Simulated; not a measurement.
# AlP: what Al Kα photoemission sees of the valence band

AlP in the cubic space group F4̄3m, with a = 5.451 Å. An r²SCAN calculation by the program (a plane-wave cutoff of 500 eV and 10 × 10 × 10 k-points); the density of states was taken on 16 × 16 × 16 k-points. Each shell's density of states is weighted with its atomic cross section and its angular factor (linearly polarised light, analyser at 0°) and broadened (Gaussian of 0.1 eV, Lorentzian of 0.1 eV growing by 0.05 eV per eV of depth).

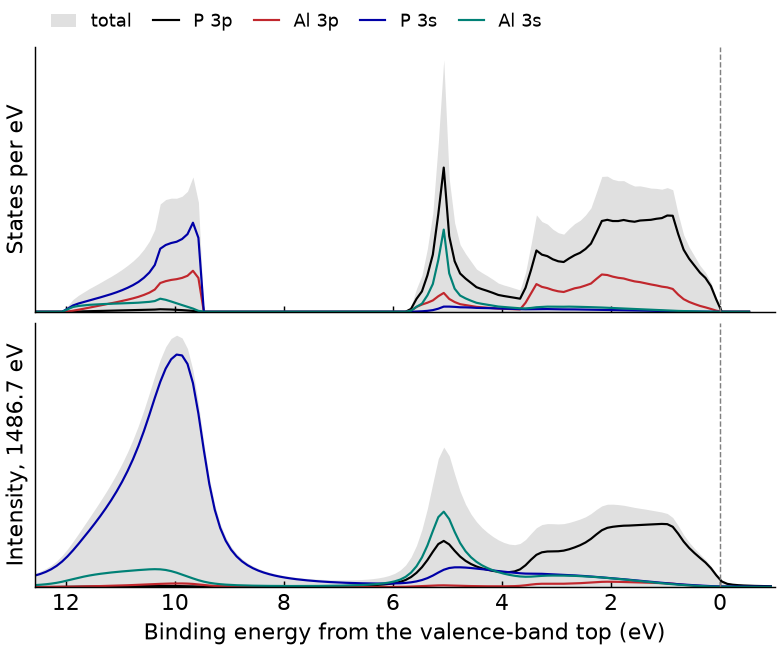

Of the filled states in the plot 16 % are P 3s, but they give 56 % of the intensity that these states yield at 1486.7 eV, since their cross section per electron is the larger one. In the plot the spectrum peaks at 2.0 eV (P 3p, 72 %), 5.1 eV (Al 3s, 54 %) and 10.0 eV (P 3s, 92 %).

The levels are Kohn–Sham ones, so measured peaks can lie elsewhere, and satellites and background are missing.

The run (SCF, bands and DOS, r2SCAN, AlP, 2 atoms, k-mesh 10×10×10, cutoff 500 eV, dense mesh 16×16×16) took 8.6 s on 2 threads of Arm Neoverse V2, shared host.
